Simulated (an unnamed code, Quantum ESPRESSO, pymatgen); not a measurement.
# Which functional reproduces the cell of K2CaC2O6 (Butschliite)?, part 2 of 2

A determination of K2CaC2O6 (Butschliite) (doi:10.1107/S0108270184007721, 1984; from the Crystallography Open Database) has the symmetry R-3m by its coordinates and, in the standard setting, a = 5.3822 Å, c = 18.1560 Å; the temperature isn't stated. Of 2 other database entries left by a screen for date, conditions and known doubts (one for each paper, copies merged, outliers from papers on other subjects dropped), 2 agree within 0.3 % on the edges; their volumes differ by -0.3 to +0.2 %. The calculations give a static lattice, without the thermal and zero-point expansion that the measured cell holds, so a cell somewhat smaller than measured can be the better one. How near does each level of theory come, and at what cost?

Plane-wave DFT relaxations.

So far, conv a (Å): step 2 (PBEsol, the base run) 5.36; step 3 (LDA) 5.29; step 4 (PBEsol (QE, GBRV)) 5.36.

## Step 5: PBEsol-D3(BJ)

Level of this step: DFT, PBEsol-D3(BJ), plane waves, PAW default files, scalar-relativistic, no spin, cell and ions relaxed at zero pressure, no thermal or zero-point expansion (unnamed code).

A dispersion term is added to PBEsol, to see how much it pulls the cell in.

Input file input.yaml:

```yaml
crystal:
  lattice:
    - [2.6911, 1.5537073094, 6.052]
    - [-2.6911, 1.5537073094, 6.052]
    - [0.0, -3.1074146188, 6.052]
  atoms:
    - { symbol: K, position: [0.20927, 0.20927, 0.20927] }
    - { symbol: K, position: [0.79073, 0.79073, 0.79073] }
    - { symbol: Ca, position: [0.0, 0.0, 0.0] }
    - { symbol: C, position: [0.58831, 0.58831, 0.58831] }
    - { symbol: C, position: [0.41169, 0.41169, 0.41169] }
    - { symbol: O, position: [0.72528, 0.312, 0.72528] }
    - { symbol: O, position: [0.72528, 0.72528, 0.312] }
    - { symbol: O, position: [0.312, 0.72528, 0.72528] }
    - { symbol: O, position: [0.27472, 0.688, 0.27472] }
    - { symbol: O, position: [0.688, 0.27472, 0.27472] }
    - { symbol: O, position: [0.27472, 0.27472, 0.688] }
kpoints:
  mp_grid: { grid: [6, 6, 6] }
scf:
  occupations: { method: fermi_dirac, width: 0.05 }
hamiltonian:
  xc: pbesol
  pseudopotentials: { kind: paw }
  dispersion: d3bj
relax:
  f_tol: 0.01
  max_steps: 60
  cell: { stress_tol: 0.02 }
output:
  forces: true
  stress: true
```

The run is started by

```bash
> dft run input.yaml --threads 4 --pin off --max-ram 8192MiB --backend cpu --events-out ev --progress --plain --runs-dir out
```

Numbers of over 12 decimals in the logs are rounded to 6 here.

The program printed:

```text
[...]
Crystal: 11 atoms, lattice volume = 151.827 Å³
Basis set: ecut = 420 eV, 2979 PW (Γ), exchange–correlation on 96×96×96 points (8 copies of the dense FFT grid, shifted against one another)
Bands: 47, of which v1, the nominal top of the filled ones, is band 36 counted from 1 (35 counted from 0)
Symmetry: 12 space group operations
[...]
k-points: 32 of 216
[...]
- { symbol: C, position: [0.586753, 0.586753, 0.586753] }
    - { symbol: C, position: [0.413247, 0.413247, 0.413247] }
    - { symbol: O, position: [0.725854, 0.307141, 0.725854] }
    - { symbol: O, position: [0.725854, 0.725854, 0.307141] }
    - { symbol: O, position: [0.307141, 0.725854, 0.725854] }
    - { symbol: O, position: [0.274146, 0.692859, 0.274146] }
    - { symbol: O, position: [0.692859, 0.274146, 0.274146] }
    - { symbol: O, position: [0.274146, 0.274146, 0.692859] }
[key lines of the parts left out:]
SCF converged after 5 iterations
Free energy (F): -8693.297392 eV
Fermi energy:    7.307861 eV
P = ⅓ Tr σ = -0.0018 GPa (-0.018 kbar)
```

It took 20 s on 4 threads of Intel Xeon 6975P-C (Granite Rapids), shared host; peak memory 0.7 GiB; 72 s of CPU time.

Conventional cell: a = 5.3369 Å (-0.84 %), c = 17.6006 Å (-3.06 %); volume 13.156 Å³ an atom.

PBEsol-D3(BJ): volume error -4.7 %, against -1.4 % for PBEsol; the edges move by 2.40 % at most.

## Step 6: PBEsol-D3(BJ) (QE, PseudoDojo)

Another program, Quantum ESPRESSO, with other potentials tests how much of the PBEsol-D3(BJ) result belongs to the implementation.

Input file pw.in:

```
&control
  calculation = 'vc-relax'
  pseudo_dir = './'
  outdir = './tmp'
  disk_io = 'none'
  tstress = .true.
  tprnfor = .true.
  forc_conv_thr = 3.89e-04
  etot_conv_thr = 1.0e-4
  nstep = 60
/
&system
  ibrav = 0
  nat = 11
  ntyp = 4
  ecutwfc = 84
  ecutrho = 336
  occupations = 'smearing'
  smearing = 'fd'
  degauss = 0.00367
  vdw_corr = 'dft-d3'
  dftd3_version = 4
  dftd3_threebody = .false.
/
&electrons
  conv_thr = 5.5e-08
  mixing_beta = 0.4
  electron_maxstep = 120
/
&ions
/
&cell
  press_conv_thr = 0.15
/
ATOMIC_SPECIES
  K 39.098 K.upf
  Ca 40.078 Ca.upf
  C 12.011 C.upf
  O 15.999 O.upf
CELL_PARAMETERS angstrom
  2.69110000 1.55370731 6.05200000
  -2.69110000 1.55370731 6.05200000
  0.00000000 -3.10741462 6.05200000
ATOMIC_POSITIONS crystal
  K 0.20927000 0.20927000 0.20927000
  K 0.79073000 0.79073000 0.79073000
  Ca 0.00000000 0.00000000 0.00000000
  C 0.58831000 0.58831000 0.58831000
  C 0.41169000 0.41169000 0.41169000
  O 0.72528000 0.31200000 0.72528000
  O 0.72528000 0.72528000 0.31200000
  O 0.31200000 0.72528000 0.72528000
  O 0.27472000 0.68800000 0.27472000
  O 0.68800000 0.27472000 0.27472000
  O 0.27472000 0.27472000 0.68800000
K_POINTS automatic
  6 6 6 0 0 0
```

The run is started by

```bash
> OMP_NUM_THREADS=1 mpirun -n 4 pw.x -nk 4 -in pw.in > pw.x.log
```

The program printed:

```text
[banner, memory and clock lines left out]
Program PWSCF v.7.5 starts

          URL

     Message from routine setup:
     using ibrav=0 with symmetry is DISCOURAGED, use correct ibrav instead

     G-vector sticks info

     bravais-lattice index     =            0
     lattice parameter (alat)  =      12.8561  a.u.
     unit-cell volume          =    1024.5799 (a.u.)^3
     number of atoms/cell      =           11
[...]
Message from routine punch:
     Nothing written, as per user request (disk_io='none')

     [... timings left out ...]
Note: The following floating-point exceptions are signalling: IEEE_UNDERFLOW_FLAG IEEE_DENORMAL
Note: The following floating-point exceptions are signalling: IEEE_UNDERFLOW_FLAG IEEE_DENORMAL
Note: The following floating-point exceptions are signalling: IEEE_UNDERFLOW_FLAG IEEE_DENORMAL
Note: The following floating-point exceptions are signalling: IEEE_UNDERFLOW_FLAG IEEE_DENORMAL
[key lines of the parts left out:]
!    total energy              =    -419.92067120 Ry
the Fermi energy is     7.8902 ev
convergence has been achieved in  12 iterations
```

Conventional cell: a = 5.3340 Å (-0.89 %), c = 17.5723 Å (-3.21 %); volume 13.121 Å³ an atom.

PBEsol-D3(BJ) (QE, PseudoDojo): volume error -4.9 %, against -4.7 % for PBEsol-D3(BJ); the edges move by 0.16 % at most.

## Step 7: All runs together

```
                           run  Δa (%)  Δc (%)     c/a  ΔV (%)  largest atom shift from the start (Å)  wall time
                        PBEsol   -0.34   -0.68  3.3619    -1.4                                  0.013       15 s
                           LDA   -1.78   -4.13  3.2926    -7.5                                  0.040       20 s
             PBEsol (QE, GBRV)   -0.47   -1.39  3.3424    -2.3                                  0.019          -
                 PBEsol-D3(BJ)   -0.84   -3.06  3.2979    -4.7                                  0.027       20 s
PBEsol-D3(BJ) (QE, PseudoDojo)   -0.89   -3.21  3.2944    -4.9                                  0.028          -
```

The measured c/a is 3.3733. Shifts are changes of fractional coordinates times the final cell. The unnamed code times are on 4 threads of Intel Xeon 6975P-C (Granite Rapids), shared host.

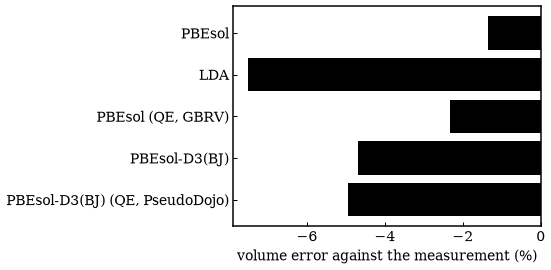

Volume error of each run; bars to the left are cells smaller than measured.

## Step 8: Outcome

```json
{
 "measured volume": "13.802 Å³ an atom",
 "range over the levels shown, base settings": "-7.5 to -1.4 %",
 "a, PBEsol": "5.3639 Å (measured 5.3822 Å)",
 "c, PBEsol": "18.0326 Å (measured 18.1560 Å)"
}
```

**Reading.** Among the levels shown here at base settings, second runs of a level in another program or with other potentials apart, nearest the measured volume is PBEsol (-1.4 %) and furthest LDA (-7.5 %). Thermal and zero-point motion add to the measured volume, from a few tenths of a percent in stiff or open networks to a few percent in soft salts, soft metals and crystals of the lightest elements, and a static lattice lacks it, so the fair target lies somewhat below the measured value, by an amount that wasn't calculated. The other entries differ from the reference by up to 0.3 % in volume. The order among levels that lie close together is therefore not settled, and convergence was looked at for the base level at most. PBEsol adds 6.2 points of volume to LDA, and both lie below the measurement. Dispersion changes the volume by -3.3 points in PBEsol-D3(BJ). PBEsol (QE, GBRV) lands -1.0 points from the PBEsol run in the unnamed code (single edges by up to 0.7 %); the session doesn't test why, and the cutoff of that run wasn't checked. PBEsol-D3(BJ) (QE, PseudoDojo) lands -0.3 points from the PBEsol-D3(BJ) run in the unnamed code; its own cutoff and mesh weren't tested. No denser mesh or higher cutoff was run at the base level, so convergence in that isn't shown. Among the unnamed-code levels shown, wall times run from 15 s (PBEsol) to 20 s (PBEsol-D3(BJ)); they depend on the number of relaxation steps and on a shared host as well as on the functional. The series held 1 more run that this account leaves out. A further level at base settings is among them, so «nearest», «furthest» and the ranges hold for the levels shown alone.

[Logs are printed without paths, hosts, clocks, repeated set-up lines and the standing remarks that a program may print on its own settings, such as how far it seeks lower states.]

[Hosts, paths, dates, database ids (printed as entryN), source tags and the programs' standing remarks are cut or masked in the printed files.]

[Quantum ESPRESSO's closing line is left out.]
